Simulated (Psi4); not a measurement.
**revPBE/def2-SVP run of CBrF3 (bromofluoroform)**

Aim: the energy change on altering one bond length of CBrF3 (bromofluoroform) at revPBE/def2-SVP, from 2 runs. Input form: a Python script.

Program for the calculation: Psi4 1.11.

3 further runs of the same task are left out: 3 that didn't finish.

**The experiment to reproduce.**

NIST CCCBDB quotes, for the gas: dipole moment 0.64 D.

The runs below are set against these values where they give the same quantity.

### Step 1. The molecule

The species is CBrF3 (5 atoms), meant as a singlet with charge 0. As SMILES, `FC(F)(F)Br`. Geometry: relaxed at PBE0-D4/def2-TZVP.

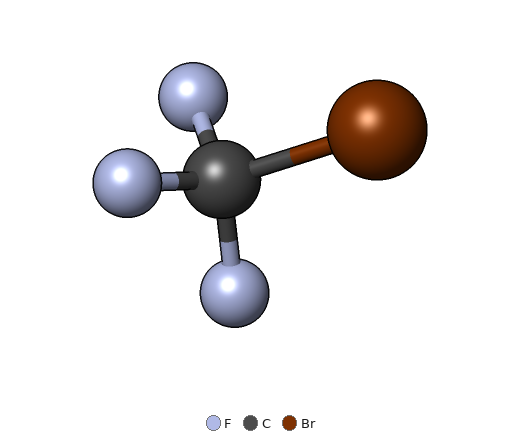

Viewed from a chosen angle; fluorine light blue, carbon dark grey, bromine brown.

### Step 2. A single-point energy at revPBE/def2-SVP

job.py reads:

```python
import psi4

psi4.set_memory('2200 MB')
psi4.set_num_threads(1)
psi4.core.set_output_file('run.log', False)

mol = psi4.geometry("""
0 1
F      0.037000     0.053990     1.362470
C      0.040800    -0.093400     0.049910
F     -0.703820    -1.138350    -0.263400
F      1.279480    -0.318030    -0.349770
Br    -0.653460     1.495800    -0.799190
symmetry c1
no_reorient
no_com
""")

options = {'puream': True, 'e_convergence': 1e-09, 'd_convergence': 1e-08, 'scf_type': 'pk', 'dft_radial_points': 99, 'dft_spherical_points': 590}
psi4.set_options(options)

E, wfn = psi4.energy("revpbe/def2-SVP", return_wfn=True)
psi4.oeprop(wfn, "QUADRUPOLE", "LOWDIN_CHARGES", "MULLIKEN_CHARGES", title="REVPBE")
print(f'total energy {E:.8f} hartree = {E * 27.211386:.5f} eV')
```

On the command line:

```
python job.py
```

run.log:

```text
[...]
  Running in c1 symmetry.
[...]
  Nuclear repulsion =  368.321308079113464
[...]
  Multiplicity = 1
[...]
  Nalpha       = 34
  Nbeta        = 34
[...]
    Number of basis functions: 88
[...]
   @RKS iter   1: -2910.51852466967830   -1.01732e+00   1.68395e-02 DIIS/ADIIS
[...]
   @RKS iter  11: -2910.88555292691444   -1.36424e-12   3.22055e-09 DIIS
[...]
  @RKS Final Energy: -2910.88555292691444
   => Energetics <=
    Nuclear Repulsion Energy =            368.3213080791134644
    One-Electron Energy =               -4783.4636991704264801
    Two-Electron Energy =                1632.0576924557885832
    DFT Exchange-Correlation Energy =    -127.8008542913902517
    Empirical Dispersion Energy =           0.0000000000000000
    VV10 Nonlocal Energy =                  0.0000000000000000
    Total Energy =                      -2910.8855529269144427
[...]
 Multipole Moments:
 ------------------------------------------------------------------------------------
     Multipole            Electronic (a.u.)      Nuclear  (a.u.)        Total (a.u.)
 ------------------------------------------------------------------------------------
 L = 1.  Multiply by 2.5417464519 to convert [e a0] to [Debye]
 Dipole X            :         32.3199524          -32.3376738           -0.0177213
 Dipole Y            :        -73.9820655           74.0226321            0.0405666
 Dipole Z            :         39.5274381          -39.5491143           -0.0216762
 Magnitude           :                                                    0.0492905
 L = 2.  Multiply by 1.3450342976 to convert [e a0^2] to [Debye ang]
 Quadrupole XX       :       -150.4810978          121.9859419          -28.4951559
 Quadrupole XY       :        109.0323949         -109.5136765           -0.4812816
[...]
  Mulliken Charges: (a.u.)
   Center  Symbol    Alpha    Beta     Spin     Total
       1     F     4.55329  4.55329  0.00000 -0.10657
       2     C     2.80265  2.80265  0.00000  0.39469
       3     F     4.55329  4.55329  0.00000 -0.10657
       4     F     4.55328  4.55328  0.00000 -0.10657
       5    BR    17.53749 17.53749  0.00000 -0.07498
   Total alpha = 34.00000, Total beta = 34.00000, Total charge = -0.00000
  Lowdin Charges: (a.u.)
   Center  Symbol    Alpha    Beta     Spin     Total
       1     F     4.51009  4.51009  0.00000 -0.02018
[...]
```

The script printed:

```text
total energy -2910.88555293 hartree = -79209.23038 eV
```

It took 8.1 s on 1 thread of Intel Xeon 6975P-C (Granite Rapids), shared host; peak memory 0.86 GiB.

### Step 3. The distorted shape: energy and gradient at revPBE/def2-SVP

cbrf3.xyz reads:

```xyz
5
CBrF3
F      0.260412     0.367511     1.456474
C      0.264212     0.220121     0.143914
F     -0.703820    -1.138350    -0.263400
F      1.502892    -0.004509    -0.255766
Br    -0.430048     1.809321    -0.705186
```

calc.py reads:

```python
import psi4

psi4.set_memory('2200 MB')
psi4.set_num_threads(1)
psi4.set_output_file('run.log', False)

with open('cbrf3.xyz') as f:
    atoms = ''.join(f.readlines()[2:])
molecule = psi4.geometry('0 1\n' + atoms + 'symmetry c1\nno_reorient\nno_com')

psi4.set_options({
    'basis': 'def2-SVP',
    'puream': True,
    'e_convergence': 1e-09,
    'd_convergence': 1e-08,
    'scf_type': 'pk',
    'dft_radial_points': 99,
    'dft_spherical_points': 590,
})

E, wfn = psi4.gradient('revpbe', return_wfn=True)
psi4.oeprop(wfn, 'MULLIKEN_CHARGES', 'WIBERG_LOWDIN_INDICES', 'QUADRUPOLE', title='REVPBE')
print('gradient / Eh bohr^-1')
print(E.np.round(6))
print(f'energy = {wfn.energy():.10f} Eh')
for k, v in sorted(psi4.core.scalar_variables().items()):
    print(f'{k:45s} {v:18.10f}')
```

On the command line:

```
python calc.py
```

run.log:

```text
[...]
  Running in c1 symmetry.
[...]
  Nuclear repulsion =  351.662603009388931
[...]
  Multiplicity = 1
[...]
  Nalpha       = 34
  Nbeta        = 34
[...]
    Number of basis functions: 88
[...]
   @RKS iter   1: -2910.46296303976214   -1.28790e+00   1.69036e-02 ADIIS/DIIS
[...]
   @RKS iter  13: -2910.84138726100900   -4.54747e-13   1.94017e-09 DIIS
[...]
  @RKS Final Energy: -2910.84138726100900
   => Energetics <=
    Nuclear Repulsion Energy =            351.6626030093889312
    One-Electron Energy =               -4750.0811461157700251
    Two-Electron Energy =                1615.2316914421849106
    DFT Exchange-Correlation Energy =    -127.6545355968123943
    Empirical Dispersion Energy =           0.0000000000000000
    VV10 Nonlocal Energy =                  0.0000000000000000
    Total Energy =                      -2910.8413872610090039
[...]
  -Total Gradient:
     Atom            X                  Y                   Z
    ------   -----------------  -----------------  -----------------
       1        0.009156027088     0.012442402435     0.002541720706
       2        0.028701214441     0.038764056030     0.012403098491
       3       -0.051713929497    -0.069720959373    -0.022379970106
       4        0.007859350990     0.012830189104     0.004319799387
       5        0.006017817199     0.005652874141     0.003137033492
[...]
 Multipole Moments:
 ------------------------------------------------------------------------------------
     Multipole            Electronic (a.u.)      Nuclear  (a.u.)        Total (a.u.)
 ------------------------------------------------------------------------------------
 L = 1.  Multiply by 2.5417464519 to convert [e a0] to [Debye]
 Dipole X            :          7.7173221           -7.4286117            0.2887104
 Dipole Y            :       -108.3086940          108.9782928            0.6695988
 Dipole Z            :         29.1322615          -29.0682473            0.0640143
 Magnitude           :                                                    0.7319932
 L = 2.  Multiply by 1.3450342976 to convert [e a0^2] to [Debye ang]
 Quadrupole XX       :       -143.6585120          115.3044876          -28.3540243
 Quadrupole XY       :         66.2758614          -67.3976992           -1.1218377
[...]
  Mulliken Charges: (a.u.)
   Center  Symbol    Alpha    Beta     Spin     Total
       1     F     4.53804  4.53804  0.00000 -0.07608
       2     C     2.77681  2.77681  0.00000  0.44638
       3     F     4.64394  4.64394  0.00000 -0.28788
       4     F     4.53804  4.53804  0.00000 -0.07608
       5    BR    17.50317 17.50317  0.00000 -0.00634
   Total alpha = 34.00000, Total beta = 34.00000, Total charge = -0.00000
  Wiberg Bond Indices using Orthogonal Lowdin Orbitals:
[...]
```

On the terminal:

```text
gradient / Eh bohr^-1
[[ 0.009156  0.012442  0.002542]
 [ 0.028701  0.038764  0.012403]
 [-0.051714 -0.069721 -0.02238 ]
 [ 0.007859  0.01283   0.00432 ]
 [ 0.006018  0.005653  0.003137]]
energy = -2910.8413872610 Eh
CURRENT ENERGY                                  -2910.8413872610
CURRENT REFERENCE ENERGY                        -2910.8413872610
DD SOLVATION ENERGY                                 0.0000000000
DFT FUNCTIONAL TOTAL ENERGY                     -2910.8413872610
DFT TOTAL ENERGY                                -2910.8413872610
DFT VV10 ENERGY                                     0.0000000000
DFT XC ENERGY                                    -127.6545355968
GRID ELECTRONS ALPHA                               33.9999997149
GRID ELECTRONS BETA                                33.9999997149
GRID ELECTRONS TOTAL                               67.9999994298
NUCLEAR REPULSION ENERGY                          351.6626030094
ONE-ELECTRON ENERGY                             -4750.0811461158
PCM POLARIZATION ENERGY                             0.0000000000
PE ENERGY                                           0.0000000000
SCF ITERATION ENERGY                            -2910.8413872610
SCF ITERATIONS                                     13.0000000000
SCF TOTAL ENERGY                                -2910.8413872610
TWO-ELECTRON ENERGY                              1615.2316914422
XC GRID RADIAL POINTS                              99.0000000000
XC GRID SPHERICAL POINTS                          590.0000000000
XC GRID TOTAL POINTS                           274376.0000000000
```

Wall time 11 s (1 thread of Intel Xeon 6975P-C (Granite Rapids), shared host); peak memory 0.85 GiB.

### Step 4. What came out

At revPBE/def2-SVP:

```
                                                         quantity           value
                                        first shape: total energy  -2910.88555 Eh
                                       first shape: dipole moment          0.13 D
                                         first shape: HOMO energy        -7.48 eV
                                         first shape: LUMO energy        -1.41 eV
                                       first shape: HOMO–LUMO gap         6.07 eV
                                    distorted shape: total energy  -2910.84139 Eh
                                   distorted shape: dipole moment          1.86 D
                                     distorted shape: HOMO energy        -7.79 eV
                                     distorted shape: LUMO energy        -2.87 eV
                                   distorted shape: HOMO–LUMO gap         4.92 eV
                        distorted shape: largest force on an atom      4.610 eV/Å
energy change with the C2–F3 bond stretched from 1.321 to 1.717 Å        1.202 eV
```

In words: With the C2–F3 bond stretched from 1.321 to 1.717 Å the energy rises by 1.20 eV (116 kJ/mol). The first shape isn't relaxed at this level, so the change isn't measured from a minimum. The measured dipole moment is 0.64 D (NIST CCCBDB); the computed value is 0.51 D (80 %) too low.
